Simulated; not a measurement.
# From r2SCAN to G0W0: SiO2 (Ima2), part 2 of 2

How far does one-shot GW move the r2SCAN gap of SiO2 (Ima2)?

r2SCAN, then G0W0 on it, plane waves, PAW. Known limits of the many-body steps: finite bands, screening cutoff and k mesh; no spin-orbit coupling in G0W0.

So far. Step 2 (Bands along the symmetry lines): Over mesh and path the gap is 6.470 eV, from k = (0.000, -0.500, 0.500) to k = Γ. The least direct gap found is 6.751 eV, at k = Γ.

In doubt: masses and optical values from hybrid runs of this build are listed as unsure (in some of the runs), which bears on the screening that GW takes from such a start.

### 3. One-shot GW

G0W0 replaces the xc potential by a self-energy built once from the orbitals of the start. Levels are corrected in the window of bands that the input names, at points of the mesh.

This step: G0W0 on r2SCAN, plane waves, PAW.

Contents of input.yaml:

```yaml
crystal:
  lattice:
    - [-5.1085, 3.97895, 2.47825]
    - [5.1085, -3.97895, 2.47825]
    - [5.1085, 3.97895, -2.47825]
  atoms:
    - { symbol: Si, position: [0.8566, 0.60183, 0.45843] }
    - { symbol: Si, position: [0.1434, 0.39817, 0.54157] }
    - { symbol: Si, position: [0.8566, 0.89817, 0.75477] }
    - { symbol: Si, position: [0.1434, 0.10183, 0.24523] }
    - { symbol: O, position: [0.87536, 0.7641, 0.26992] }
    - { symbol: O, position: [0.49418, 0.60544, 0.73008] }
    - { symbol: O, position: [0.87536, 0.10544, 0.61126] }
    - { symbol: O, position: [0.49418, 0.2641, 0.38874] }
    - { symbol: O, position: [0.9661, 0.79157, 0.67453] }
    - { symbol: O, position: [0.11704, 0.29157, 0.32547] }
    - { symbol: O, position: [0.09431, 0.59431, 0.5] }
    - { symbol: O, position: [0.09431, 0.09431, 0.0] }
kpoints:
  mp_grid: { grid: [4, 4, 4] }
hamiltonian:
  xc: r2scan
  pseudopotentials: { kind: paw, source: dft }
scf:
  occupations: { method: fixed }
gw:
  n_empty_bands: 1392
  ecut_chi: 210.0
  qp_bands: [v4, c4]
  qp_kpoints: band_edges
  screening: { model: contour_deformation }
```

The run is started by

```
$ dft run input.yaml --threads 16 --pin off --max-ram 82944MiB --backend cuda --events-out ev --progress --plain --runs-dir out --devices 1 --max-vram 78GiB
```

Numbers of over 12 decimals in the logs are rounded to 6 here.

Output:

```text
GPUs: using 1 of 1 available (devices: 1).
[...]
concurrent solve slots: 9 of 16 are kept, ahead of what memory takes: no pass of the eigensolver takes more rounds on 9
[...]
Crystal: 12 atoms, lattice volume = 201.496 Å³
Basis set: ecut = 1050 eV, 15527 PW (Γ), exchange–correlation on 360×360×360 points (64 copies of the dense FFT grid, shifted against one another)
Bands: 44, of which v1, the nominal top of the filled ones, is band 32 counted from 1 (31 counted from 0)
Symmetry: 4 space group operations
[...]
k-points: 18 of 64 (time reversal used)
[...]
SCF iter   1: F=—  HF=-7128.022418 eV  |F-HF|=—  |Δ(HF+E_count)|=         —  Δρ=1.13e-1  dr2=2.34e1  dr2_τ=1.10e1  ethr=3.10e-3  ⟨swp⟩=5.6  Hψ=3767  notcnv=0  defer=169
[...]
SCF iter   9: F=-7122.643801 eV  HF=-7122.643801 eV  |F-HF|=1.32e-7  |Δ(HF+E_count)|=   8.01e-6  Δρ=3.22e-6  dr2=1.66e-8  dr2_τ=4.64e-9  ethr=1.56e-10  ⟨swp⟩=19.1  Hψ=4911  notcnv=0
SCF 1 converged in 9 iterations: F = -7122.643801 eV  dr2 = 1.66e-8
[...]
SCF converged after 9 iterations
[...]
10    36      9.0680    -5.4221    -2.8224    -9.2881  0.8849    10.1167    10.1116  root
    11    29     -1.3891   -25.9697     3.5396   -20.3697  0.8191    -3.4829    -3.4495  root
    11    30     -1.3492   -26.4504     3.5400   -20.8915  0.8191    -3.3992    -3.3680  root
    11    31     -0.8371   -26.4273     3.4839   -20.9648  0.8199    -2.8449    -2.8157  root
    11    32     -0.5743   -26.7949     3.4873   -21.3583  0.8200    -2.5513    -2.5236  root
    11    33      8.0070    -6.2498    -2.9173   -10.2650  0.8856     9.1103     9.1049  root
    11    34      9.0013    -4.6883    -2.6730    -8.2999  0.8910     9.9440     9.9400  root
    11    35      9.2119    -6.5426    -3.3566   -11.1818  0.8761    10.5027    10.4945  root
    11    36      9.2949    -7.0978    -3.3544   -11.7745  0.8739    10.6262    10.6172  root
    12    29     -1.3692   -26.1469     3.5464   -20.5545  0.8191    -3.4477    -3.4151  root
    12    30     -1.3293   -26.3402     3.5519   -20.7687  0.8185    -3.3805    -3.3489  root
    12    31     -0.7750   -26.4630     3.4858   -20.9988  0.8201    -2.7825    -2.7534  root
    12    32     -0.5392   -26.7758     3.4815   -21.3443  0.8203    -2.5167    -2.4891  root
    12    33      8.1251    -7.0222    -3.1063   -11.3610  0.8785     9.3648     9.3577  root
    12    34      8.3900    -4.0644    -2.4045    -7.2445  0.8994     9.1681     9.1656  root
    12    35      8.5340    -7.2427    -3.2225   -11.7437  0.8764     9.8204     9.8125  root
    12    36      9.3174    -6.6847    -3.4218   -11.4311  0.8737    10.6508    10.6419  root
    13    29     -1.4824   -25.9385     3.5576   -20.3176  0.8186    -3.5795    -3.5456  root
    13    30     -1.3122   -26.3503     3.5472   -20.7871  0.8186    -3.3596    -3.3282  root
    13    31     -0.6575   -26.5704     3.4860   -21.1203  0.8202    -2.6500    -2.6216  root
    13    32     -0.6072   -26.7473     3.4809   -21.3092  0.8203    -2.5923    -2.5644  root
    13    33      7.6727    -5.9588    -2.7955    -9.7991  0.8876     8.7222     8.7175  root
    13    34      8.8912    -6.4063    -3.0881   -10.6905  0.8795    10.0942    10.0873  root
    13    35      9.0114    -7.2725    -3.3772   -11.9915  0.8730    10.3623    10.3532  root
    13    36      9.0252    -5.6228    -2.8693    -9.5418  0.8865    10.0801    10.0749  root
    14    29     -1.2408   -26.3492     3.5439   -20.7858  0.8190    -3.2916    -3.2603  root
    14    30     -1.1535   -26.4130     3.5081   -20.9001  0.8198    -3.1886    -3.1583  root
    14    31     -0.9318   -26.3570     3.4822   -20.8812  0.8200    -2.9552    -2.9253  root
    14    32     -0.6512   -26.5505     3.4879   -21.0943  0.8202    -2.6481    -2.6195  root
    14    33      6.8587    -6.1991    -2.8470   -10.1103  0.8878     7.9277     7.9229  root
    14    34      8.4475    -4.3306    -2.4803    -7.6260  0.8978     9.2655     9.2626  root
    14    35      8.6036    -7.2478    -3.2423   -11.7706  0.8764     9.8921     9.8841  root
    14    36      9.6406    -6.0038    -3.4452   -10.7671  0.8728    10.9678    10.9588  root
    15    29     -1.3666   -26.2096     3.5253   -20.6506  0.8194    -3.4321    -3.4002  root
    15    30     -1.1375   -26.5723     3.5336   -21.0496  0.8190    -3.1563    -3.1265  root
    15    31     -0.7286   -26.5310     3.4790   -21.0769  0.8204    -2.7324    -2.7036  root
    15    32     -0.6188   -26.6043     3.4844   -21.1559  0.8203    -2.6110    -2.5828  root
    15    33      7.3183    -6.6015    -2.9789   -10.7232  0.8837     8.4668     8.4610  root
    15    34      7.9335    -5.1367    -2.5987    -8.6556  0.8932     8.8573     8.8537  root
    15    35      8.8855    -6.4947    -3.0551   -10.7160  0.8811    10.0583    10.0517  root
[...]
16    33      6.5488    -5.8765    -2.7846    -9.6728  0.8906     7.5647     7.5605  root
    16    34      8.8789    -5.5940    -2.8395    -9.4761  0.8871     9.9266     9.9215  root
    16    35      9.2416    -6.0308    -2.9964   -10.1764  0.8803    10.3973    10.3908  root
    16    36      9.5989    -7.2169    -3.3079   -11.8184  0.8745    10.9012    10.8925  root
    17    29     -1.4973   -25.9427     3.5288   -20.3593  0.8194    -3.5850    -3.5518  root
    17    30     -1.0968   -26.6524     3.5331   -21.1402  0.8189    -3.1054    -3.0759  root
    17    31     -0.6117   -26.5428     3.4853   -21.0923  0.8204    -2.6053    -2.5769  root
    17    32     -0.5889   -26.7338     3.4758   -21.2988  0.8205    -2.5760    -2.5481  root
    17    33      7.9277    -5.6259    -2.7476    -9.3821  0.8886     8.9407     8.9362  root
    17    34      7.9584    -7.2975    -3.1611   -11.7102  0.8784     9.2173     9.2100  root
    17    35      8.5711    -5.1144    -2.7023    -8.7798  0.8908     9.5384     9.5342  root
    17    36      8.9347    -6.8710    -3.0817   -11.1769  0.8775    10.1661    10.1588  root
```

The job ended after 4.4 min (1 × NVIDIA GB200 (shared by 2 runs) with 16 threads of Arm Neoverse V2, shared host; peak memory 16 GiB; 13 min of CPU time).

Numbers from this step:

| Item | Value |
| --- | --- |
| bands summed | 1424 |
| RPA ε∞ on this mesh (eigenvalues) | 1.838, 1.884, 1.914 |
| plane waves in the screening matrix | 1405 |
| q-points in the mesh | 64 |
| G0W0 gap over the corrected points | 9.390 eV |
| k of the valence top | 0, -0.5, -0.5 |
| k of the conduction bottom | 0, 0, 0 |
| starting gap on the mesh | 6.475 eV |
| Z at the valence top | 0.8201 |
| Z at the conduction bottom | 0.8934 |
| least direct G0W0 gap over the corrected points | 9.711 eV |

Over all 18 irreducible mesh points the G0W0 gap is 9.390 eV, from k = (0.000, -0.500, -0.500) to k = Γ. The r2SCAN gap of this run on the mesh is 6.475 eV. The two states that bound the G0W0 gap lie that far apart at the start, so the correction of the gap is 9.390 − 6.475 = +2.915 eV. The start of this run differs from the step before in mesh (6×6×6 and 4×4×4), files (soft_2 PAW and hard PAW) and plane-wave cutoff (500 eV and 1050 eV).

Labels follow the order of the start: v1 is the top filled band, c1 the lowest empty one; levels that stay degenerate share a row, the window can cut a multiplet, doubted levels are not marked in this list, bands outside the window were not corrected, and the list may be a part of the corrected levels. Levels before and after the correction, in eV, zero at the valence-band top of each column:

```tsv
	conduction bottom	valence top
Kohn-Sham	6.47	0.00
G0W0	9.39	0.00
```

```tsv
	level	occupation	energy (eV)
Kohn-Sham	Γ v3	2	-0.701
Kohn-Sham	Γ v2	2	-0.447
Kohn-Sham	Γ v1	2	-0.281
Kohn-Sham	Γ c1	0	6.475
Kohn-Sham	Γ c2	0	10.024
Kohn-Sham	Γ c3	0	10.057
Kohn-Sham	(0 -0.5 -0.5) v3	2	-0.782
Kohn-Sham	(0 -0.5 -0.5) v2	2	-0.459
Kohn-Sham	(0 -0.5 -0.5) v1	2	0.000
Kohn-Sham	(0 -0.5 -0.5) c1	0	8.840
Kohn-Sham	(0 -0.5 -0.5) c2	0	9.401
Kohn-Sham	(0 -0.5 -0.5) c3	0	9.769
G0W0	Γ v3	2	-0.778
G0W0	Γ v2	2	-0.483
G0W0	Γ v1	2	-0.321
G0W0	Γ c1	0	9.390
G0W0	Γ c2	0	12.962
G0W0	Γ c3	0	13.100
G0W0	(0 -0.5 -0.5) v3	2	-0.866
G0W0	(0 -0.5 -0.5) v2	2	-0.507
G0W0	(0 -0.5 -0.5) v1	2	0.000
G0W0	(0 -0.5 -0.5) c1	0	11.982
G0W0	(0 -0.5 -0.5) c2	0	12.304
G0W0	(0 -0.5 -0.5) c3	0	12.750
```

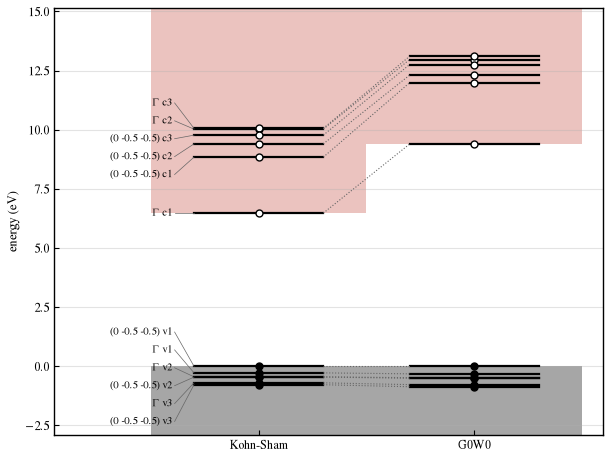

Levels before and after the correction. Shaded: valence and conduction bands. Filled marks are occupied levels, open marks empty ones.

The parts of the quasiparticle energy for the two states that bound the G0W0 gap, in eV on the run's own scale (QP = start + Σx + Σc − Vxc, with Σc at the quasiparticle energy):

```tsv
edge	k	band	start	Σx	Σc	Vxc	Z	QP
valence top	(0.000, -0.500, -0.500)	32	−0.505	−26.848	3.482	−21.424	0.820	−2.447
conduction bottom	Γ	33	5.970	−5.616	−2.762	−9.351	0.893	6.943
```

### 4. The runs together

Each gap is the least one over the points named; times are wall times on shared hosts, not benchmarks. A G0W0 time includes the run's own self-consistent start. Rows marked * are further runs, not shown as steps, whose inputs differ from the G0W0 step on the same start in the columns given; solver thresholds can differ too. Symmetry makes (0.000, -0.500, 0.500) and (0.000, -0.500, -0.500) one point.

```tsv
level	mesh	files, cutoff	bands summed, screening	points	gap (eV)	valence top	conduction bottom	least direct gap (eV)	time
r2SCAN	6×6×6	soft_2 PAW, 500 eV	-	mesh and path	6.470	(0.000, -0.500, 0.500)	Γ	6.751	3.8 s
G0W0@r2SCAN*	4×4×4	hard PAW, 1050 eV	710, 130 eV	all 18 irreducible mesh points	9.166	(0.000, -0.500, -0.500)	Γ	9.499	1.8 min
G0W0@r2SCAN	4×4×4	hard PAW, 1050 eV	1424, 210 eV	all 18 irreducible mesh points	9.390	(0.000, -0.500, -0.500)	Γ	9.711	4.4 min
G0W0@r2SCAN*	6×6×6	hard PAW, 1050 eV	710, 130 eV	all 46 irreducible mesh points	9.162	(0.000, -0.500, -0.500)	Γ	9.494	11 min
```

### 5. Summary of results

```json
{
 "r2SCAN gap over mesh and path": "6.470 eV, from k = (0.000, -0.500, 0.500) to k = Γ",
 "G0W0@r2SCAN gap over all 18 irreducible mesh points": "9.390 eV, from k = (0.000, -0.500, -0.500) to k = Γ",
 "GW settings": "4×4×4 mesh, 1392 empty bands, screening to 210 eV, hard PAW files",
 "known limits": "finite bands, screening cutoff and k mesh; no spin-orbit coupling in G0W0"
}
```

**Reading.** Over all 18 irreducible mesh points the G0W0 gap is 9.390 eV, from k = (0.000, -0.500, -0.500) to k = Γ. The r2SCAN gap of this run on the mesh is 6.475 eV. The two states that bound the G0W0 gap lie that far apart at the start, so the correction of the gap is 9.390 − 6.475 = +2.915 eV. The valence state moves by −2.447 − (−0.505) = −1.942 eV and the conduction state by 6.943 − 5.970 = +0.973 eV, on the run's own scale; with 710 bands the edge states move by −1.667 and +1.025 eV, so the split between the edges depends on the bands and cutoff. Both edges that r2SCAN shows over mesh and path lie at k points where levels were corrected. Levels at other points were not corrected, so a lower G0W0 gap elsewhere in the zone is not ruled out. From 710 bands and 130 eV to 1424 bands and 210 eV the gap moves by 9.390 − 9.166 = +0.224 eV; bands and screening cutoff rise together, so their parts are not told apart. Two runs can't test a law of convergence, so the limit is not known. With the 6×6×6 mesh in place of the 4×4×4 mesh and all else as in the G0W0@r2SCAN row with 710 bands, the gap differs by 9.162 − 9.166 = −0.004 eV, and that of the start by 6.475 − 6.475 = +0.000 eV. G0W0 on other starts in this series, not shown as steps and not all at these settings: 9.759 eV on HSE06 (4×4×4, hard PAW, 1424 bands, 210 eV). The G0W0 runs are scalar-relativistic. G0W0 is shown with one set of atomic data (hard PAW), so the error from the files is not known here.

[Paths, hosts, dates, memory and timing lines, banners, echoed tables and standing remarks are left out of the program output.]

[Logs are printed without paths, hosts, clocks, repeated set-up lines and the standing remarks that a program may print on its own settings, such as how far it seeks lower states.]

[Runs of the session that timed out or met a known fault of the program may be left out.]

[Cells called generated may have been cut or substituted from an entry of the Crystallography Open Database or the Materials Project.]

[Hosts, paths, dates, database ids (printed as entryN), source tags and the programs' standing remarks are cut or masked in the printed files.]

[Where an RPA ε∞ is given, it is that of the G0W0 mesh and is not shown converged in it. Names of k-points follow the symmetry that the program found, which can be lower than the space group named. Band edges on a path are those of the sampled points; other points can move an edge, and change direct to indirect where valleys lie close.]

[Hybrid gaps are those of their k-mesh and are not shown converged in it.]
